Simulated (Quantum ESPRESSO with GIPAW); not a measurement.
# ¹H MAS NMR of Al₂Si₂O₅(OH)₄ from first principles

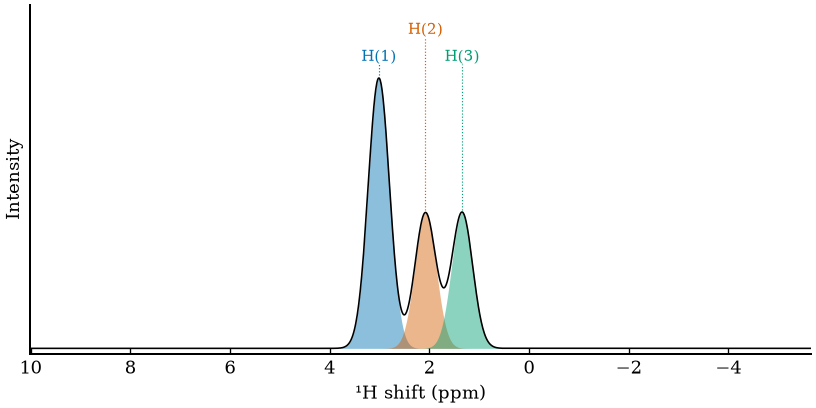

Al₂Si₂O₅(OH)₄ (space group Cm, No. 8). The magnetic shielding tensors come from a GIPAW calculation (PBEsol, Quantum ESPRESSO), after the atoms had been relaxed in the given cell. A straight line, fitted to 11 measured shifts of other solids with a scatter of 0.6 ppm, turns shielding into shift; the zero is tetramethylsilane. The spectrum is drawn from the tensors for spinning at 30 kHz in 14.1 T, with lines 0.50 ppm wide; couplings between nuclei are left out.

| site | neighbours | atoms in the computed cell | shift (ppm) |
| --- | --- | --- | --- |
| H(1) | one O at 0.98 Å, with a hydrogen bond to O at 1.95 Å | 2 | 3.01 |
| H(2) | one O at 0.97 Å, with a hydrogen bond to O at 2.21 Å | 1 | 2.08 |
| H(3) | one O at 0.98 Å | 1 | 1.34 |

The areas stand as 2 : 1 : 1, as the numbers of atoms on the sites do. The scale runs to the left, so the line farthest to the right belongs to the most shielded site, H(3). NMR of Al₂Si₂O₅(OH)₄ has been measured on another structure (P1).

Wall times in the study that this comes from, which may hold more runs than are used here (PBEsol, Al2Si2H4O9, 17 atoms, k-mesh 4×4×3, cutoff 55 Ry), all on 4 MPI ranks of Arm Neoverse V1, shared host:

| program | run | wall time |
| --- | --- | --- |
| Quantum ESPRESSO's pw.x | SCF | 2.8 min |
| Quantum ESPRESSO's gipaw.x | NMR shieldings | 17 min |

Each time is that of one step. Some steps read the files of earlier runs, which need not all be listed here.

[This study's Quantum ESPRESSO runs used a patched development version (8.0dev).]
